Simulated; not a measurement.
# Cr on the Ca site in CaO: how the atoms around it move

Cr on the Ca site in CaO, a crystal with space group Fm3̄m: charge state −1, in a supercell of 54 atoms whose total spin moment was set to 3 μB. The atoms were relaxed with r²SCAN.

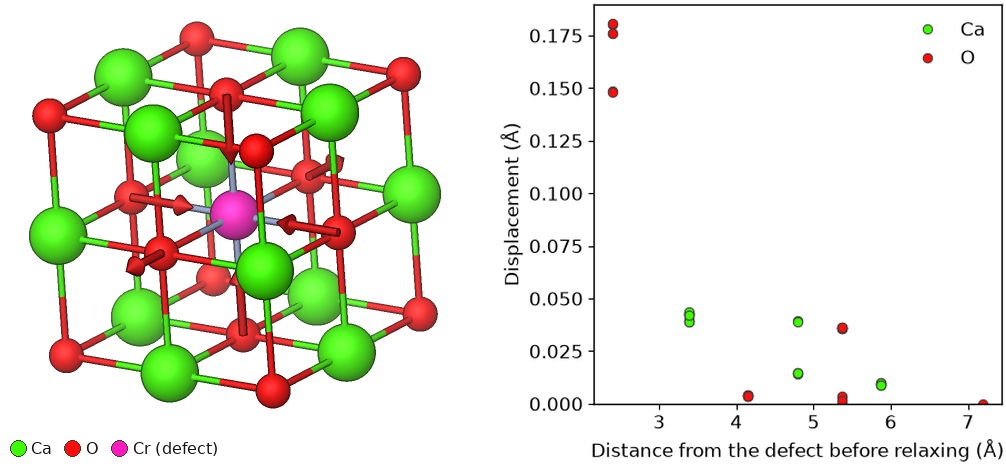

Left: the surroundings of the defect before relaxing, with arrows 8 times as long as the displacements. Right: how far each other atom moves.

The nearest neighbours of the Cr atom are six O. Some of them move toward it and others away: O from 2.40 Å to 2.22–2.55 Å. The largest displacement of another atom is 0.18 Å; beyond 5.1 Å, half the shortest distance between a defect and its periodic image, no atom moves by more than 0.04 Å.

Run time: 2.4 min on 8 threads of Arm Neoverse V2, shared host (relaxation of atoms, r2SCAN, spin-polarised, Ca26CrO27, 54 atoms, charge -1, k-mesh 1×1×1, cutoff 500 eV).
